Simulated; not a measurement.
Si3N4: single-point calculation

- system: Si3N4 (Fd-3m, 14 atoms in the cell)
- method: DFT PBE, scalar-relativistic, plane waves, PAW, no spin polarisation

The structure derives from a Materials Project entry.

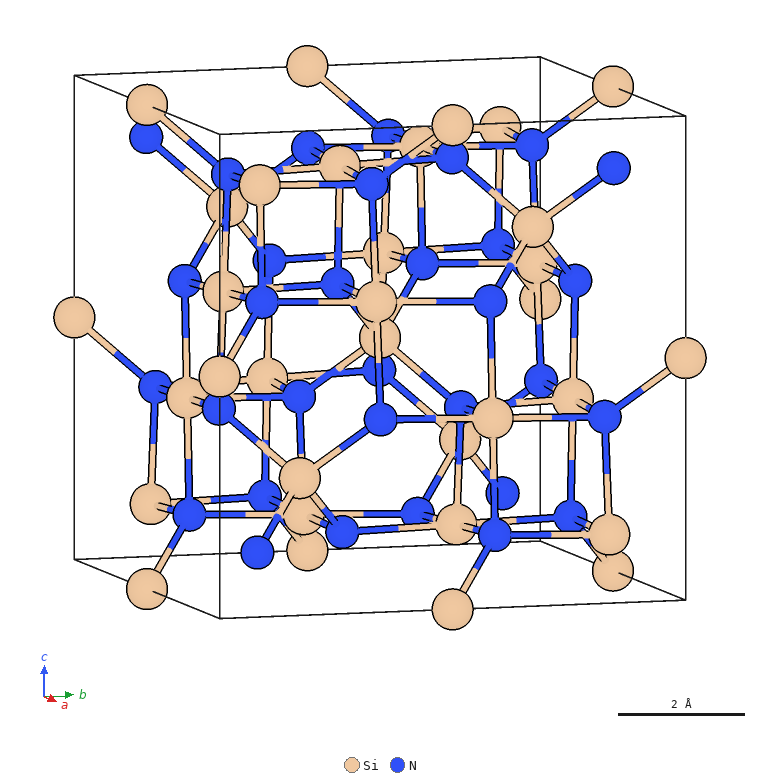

**Figure 1.** The structure (ball-and-stick view of the cell 4 times as large as that of the calculation, set on its symmetry axes, seen slightly off an axis). An atom can appear more than once, as a periodic image. Near neighbours in the periodic cell (some may lie outside the picture): Si has 6 N at 1.89 Å; Si has 4 N at 1.79 Å; N has 4 Si at 1.79 to 1.89 Å.

## Key numbers

| quantity | value |
| --- | --- |
| outcome | converged |
| space group (tolerance 0.01 Å) | Fd-3m (227) |
| electrons treated | 64 |
| free energy | −6899.7974 eV |
| Fermi energy | 12.640 eV |
| gap on the k-point mesh | 3.37 eV |
| pressure | 0.20 GPa |
| largest force (length of the vector) | 0.011 eV/Å |
| hardware | 4 threads of Oxide Virtual Turin-like (Zen 5), 32 GiB of memory available, shared host |
| wall time | 1.1 s (CPU time 3 s) |
| peak memory | 0.5 GiB |

## The input
```yaml
crystal:
  lattice:
    - [0.0, 3.893718, 3.893718]
    - [3.893718, 0.0, 3.893718]
    - [3.893718, 3.893718, 0.0]
  atoms:
    - { symbol: Si, position: [0.125, 0.125, 0.625] }
    - { symbol: Si, position: [0.125, 0.625, 0.125] }
    - { symbol: Si, position: [0.625, 0.125, 0.125] }
    - { symbol: Si, position: [0.125, 0.125, 0.125] }
    - { symbol: Si, position: [0.75, 0.75, 0.75] }
    - { symbol: Si, position: [0.5, 0.5, 0.5] }
    - { symbol: "N", position: [0.367563, 0.367563, 0.367563] }
    - { symbol: "N", position: [0.352689, 0.882437, 0.882437] }
    - { symbol: "N", position: [0.882437, 0.882437, 0.352689] }
    - { symbol: "N", position: [0.882437, 0.352689, 0.882437] }
    - { symbol: "N", position: [0.367563, 0.367563, 0.897311] }
    - { symbol: "N", position: [0.367563, 0.897311, 0.367563] }
    - { symbol: "N", position: [0.882437, 0.882437, 0.882437] }
    - { symbol: "N", position: [0.897311, 0.367563, 0.367563] }
basis:
  ecutwfc: 420
kpoints:
  mp_grid: { grid: [4, 4, 4] }
hamiltonian:
  xc: pbe
scf:
  occupations: { method: gaussian, width: 0.1 }
output:
  forces: true
  stress: true
  eigenvalues: true
```

Launch command:
```bash
dft run input.yaml --threads 4 --pin off --max-ram 12288MiB --backend cpu --events-out ev --progress --plain --runs-dir out
```

## What the program printed
```
Engine: dft, x86_64-unknown-linux-gnu
Pseudopotentials: kind: paw
Pseudopotential: Si, paw, valence charge 4, recommended cutoff 420 eV (normal), Si.paw
Pseudopotential: N, paw, valence charge 5, recommended cutoff 420 eV (normal), N.paw
Functional definition: PBE
  parameter kappa = 0.804
  parameter beta = 0.06672455060314922
  exchange = pbe_x(kappa = kappa, mu = beta*pi^2/3)
  correlation = pbe_c(beta = beta)
Crystal: 14 atoms, lattice volume = 118.066 Å³
Basis set: ecut = 420 eV, 2277 PW (Γ), exchange–correlation on 80×80×80 points (8 copies of the dense FFT grid, shifted against one another)
Bands: 46, of which v1, the nominal top of the filled ones, is band 32 counted from 1 (31 counted from 0)
Symmetry: 48 space group operations
Space group: Fd-3m (ITA 227), of the structure as read, at distance tolerance 4.9e-5 Å
k-points: 8 of 64
Non-local potential: Si, projectors of the file, l = 0: 2, l = 1: 2, l = 2: 2
Non-local potential: N, projectors of the file, l = 0: 2, l = 1: 2, l = 2: 1
PAW form: soft (Blöchl's): semilocal exchange-correlation on the pseudo side does not see the compensation charge
PAW one-centre angular grid: Si, 110 points (default); XC on 64 Gauss nodes
PAW one-centre angular grid: N, 110 points (default); XC on 64 Gauss nodes
Initial density: superposition of atomic densities (neutral atoms: chi_scale 0, normalization atom), corrected by the library's trained network
Initial wavefunctions: pseudopotential atomic-orbital guess
Functional: x = pbe(κ = 0.804, μ = 0.2195149727645171), c = pbe(β = 0.06672455060314922)
SCF iter   1: F=—  HF=-6899.810726 eV  |F-HF|=—  |Δ(HF+E_count)|=         —  Δρ=4.13e-3  dr2=3.57e-2  ethr=1.77e-3  ⟨swp⟩=9.8  Hψ=2093  notcnv=0  defer=3
preconditioner: auto → Resta (q_TF=auto, 2.464 Å⁻¹)  ε∞=4.4  [insulator: Δε(μ)=3.365 eV  Ē_g=14.867 eV  σ=0.100 eV  W_gap=1.00  n_scr=26 (ndim 8)  ℏωp=27.3 eV  f_vac=0.000  D(μ)=0.00/eV (n_scr^D=0)  ε∞_Penn≈4.4]
SCF iter   2: F=—  HF=-6899.797858 eV  |F-HF|=—  |Δ(HF+E_count)|=   1.29e-2  Δρ=1.66e-3  dr2=5.10e-3  ethr=5.58e-5  ⟨swp⟩=2.2  Hψ=579  notcnv=0  defer=5
SCF iter   3: F=—  HF=-6899.797440 eV  |F-HF|=—  |Δ(HF+E_count)|=   4.18e-4  Δρ=4.96e-4  dr2=1.88e-4  ethr=7.97e-6  ⟨swp⟩=2.0  Hψ=482  notcnv=0
automatic band count: iteration 3 solves 40 bands in place of 46: the levels show a gap, and the empty bands left out lie too high to hold charge; the band table lists the bands solved (type scf.n_extra_bands for more)
SCF iter   4: F=—  HF=-6899.797511 eV  |F-HF|=—  |Δ(HF+E_count)|=   7.11e-5  Δρ=1.69e-4  dr2=2.03e-5  ethr=2.94e-7  ⟨swp⟩=2.9  Hψ=580  notcnv=0
SCF iter   5: F=—  HF=-6899.797441 eV  |F-HF|=—  |Δ(HF+E_count)|=   6.93e-5  Δρ=2.05e-5  dr2=3.55e-7  ethr=3.18e-8  ⟨swp⟩=2.4  Hψ=568  notcnv=0
SCF iter   6: F=-6899.797442 eV  HF=-6899.797442 eV  |F-HF|=6.28e-9  |Δ(HF+E_count)|=   3.20e-7  Δρ=4.49e-6  dr2=2.19e-8  ethr=1.56e-10  ⟨swp⟩=9.0  Hψ=1444  notcnv=0
SCF 1 converged in 6 iterations: F = -6899.797442 eV  dr2 = 2.19e-8
  greatest PAW one-centre occupation: 0.789 electrons in one spin orbital (limit 2), on the N atom at site 10 (counted from 0), in its partial waves of l = 0
```

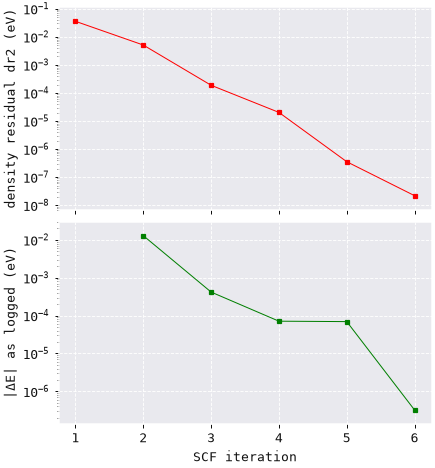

**Figure 2.** Convergence of the self-consistent field: density residual dr2 and size of the energy change against the SCF iteration. The residual falls at every step.

```
SCF converged after 6 iterations
Free energy (F): -6899.797442 eV
Harris-Foulkes:  -6899.797442 eV  (|F-HF|=6.28e-9)
Internal energy: -6899.797442 eV  (E = F + TS)
E sigma→0 (E₀):  -6899.797442 eV
Fermi energy:    12.640202 eV
--- Per-component energies (eV) ---
  E_band       = 271.290797
  E_kinetic    = 1360.532456
  E_local      = -1483.317995  (includes V_loc(G=0)·N_el)
  E_nonlocal   = 501.702450
  E_hartree    = 491.761981
  E_xc         = -831.500194
  E_vxc        = -919.280032  (∫ρ·V_xc dr)
  E_paw        = -4098.135719  (= ΣΔE_a)
  E_vpaw       = -171.866511  (= ΣTr[D̂ρ^β])
  E_aug_tail   = 0.000852  (compensation charges beyond the density's cutoff)
  E_ewald      = -2840.841273
  E_smearing   = -0.000000  (= −TS)
  E_closure    = 0.000000  (closes the sum)
  Σ components = -6899.797442   (vs F -6899.797442, Δ=0.00e0)
--- Forces (eV/Å), atoms counted from 1 ---
  atom   1  Si    -0.00000000     0.00000000     0.00000000
  atom   2  Si     0.00000000    -0.00000000     0.00000000
  atom   3  Si     0.00000000    -0.00000000     0.00000000
  atom   4  Si    -0.00000000     0.00000000    -0.00000000
  atom   5  Si     0.00000000    -0.00000000    -0.00000000
  atom   6  Si    -0.00000000    -0.00000000    -0.00000000
  atom   7  N     -0.00620765    -0.00620765    -0.00620765
  atom   8  N      0.00620765    -0.00620765    -0.00620765
  atom   9  N     -0.00620765    -0.00620765     0.00620765
  atom  10  N     -0.00620765     0.00620765    -0.00620765
  atom  11  N      0.00620765     0.00620765    -0.00620765
  atom  12  N      0.00620765    -0.00620765     0.00620765
  atom  13  N      0.00620765     0.00620765     0.00620765
  atom  14  N     -0.00620765     0.00620765     0.00620765
  max |Σ_I F_I| component: 7.98e-17 eV/Å
--- Stress (GPa, compression-positive) ---
        0.199653      -0.000000      -0.000000
        0.000000       0.199653       0.000000
       -0.000000       0.000000       0.199653
  P = ⅓ Tr σ = 0.1997 GPa (1.997 kbar)
--- Band table (eV; the first three rows and the last of 8) ---
  k-point 0: bands = ["-7.7812", "-4.5080", "-3.5890", "-3.5890", "-3.5890", "-2.6296", "-2.6296", "-2.6296", "0.5246", "1.5515", "2.1211", "2.1211", "2.1211", "3.8062", "3.8062", "6.8136", "6.8136", "6.8136", "8.6578", "8.6578", "8.6578", "9.1070", "9.1070", "9.1070", "10.2041", "10.2041", "10.8232", "10.8232", "10.8232", "10.9397", "10.9397", "10.9397", "14.3242", "14.3242", "14.3242", "15.8599", "16.9330", "17.7630", "18.4874", "18.4874"]
  k-point 1: bands = ["-7.4540", "-4.9946", "-4.0416", "-3.5260", "-3.5260", "-2.8778", "-2.8417", "-2.8417", "1.2330", "2.2129", "2.5608", "2.5608", "3.3176", "4.3026", "4.3026", "5.8880", "6.6243", "6.6243", "7.9624", "8.0295", "8.0295", "8.8249", "8.8249", "8.8367", "9.4431", "9.6007", "9.6007", "10.4899", "10.4899", "10.5363", "10.8411", "10.8411", "15.0673", "15.3235", "15.3235", "16.9454", "17.5467", "18.6028", "19.0772", "19.0772"]
  k-point 2: bands = ["-6.7888", "-6.0159", "-4.0663", "-3.3757", "-3.3757", "-3.1780", "-3.1319", "-3.1319", "2.3731", "2.4705", "3.3302", "3.3302", "4.3847", "4.3847", "5.3396", "5.3542", "6.3875", "6.8139", "6.8139", "7.3277", "7.4111", "7.4111", "8.2986", "8.2986", "8.9103", "8.9103", "9.0952", "10.1743", "10.5063", "10.5063", "10.6452", "10.6452", "15.9049", "16.7458", "16.7458", "17.2173", "17.7379", "17.7379", "18.2293", "19.0329"]
  k-point 7: bands = ["-6.0514", "-6.0514", "-4.8790", "-4.8790", "-2.9672", "-2.9672", "-2.8627", "-2.8627", "3.1179", "3.1179", "3.9204", "3.9204", "5.0619", "5.0619", "5.3026", "5.3026", "6.0423", "6.0423", "6.2918", "6.2918", "7.5133", "7.5133", "7.8824", "7.8824", "8.8100", "8.8100", "9.0167", "9.0167", "9.9327", "9.9327", "10.2488", "10.2488", "17.6238", "17.6238", "18.1337", "18.1337", "19.0215", "19.0215", "19.4781", "19.4781"]
```

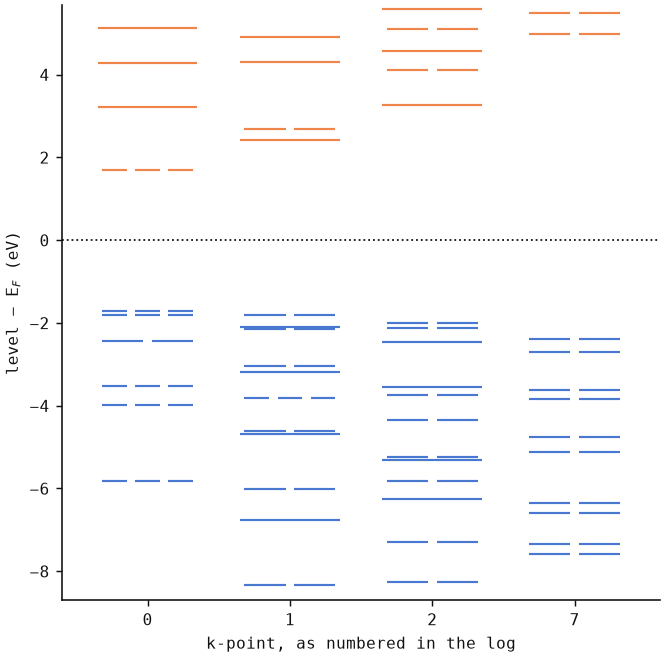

**Figure 3.** Kohn–Sham levels near the Fermi level (dotted) at the few k-points that the log prints; levels within 0.02 eV of each other stand side by side. Among these points the highest filled and lowest empty levels are 3.38 eV apart, which is the gap on the mesh.
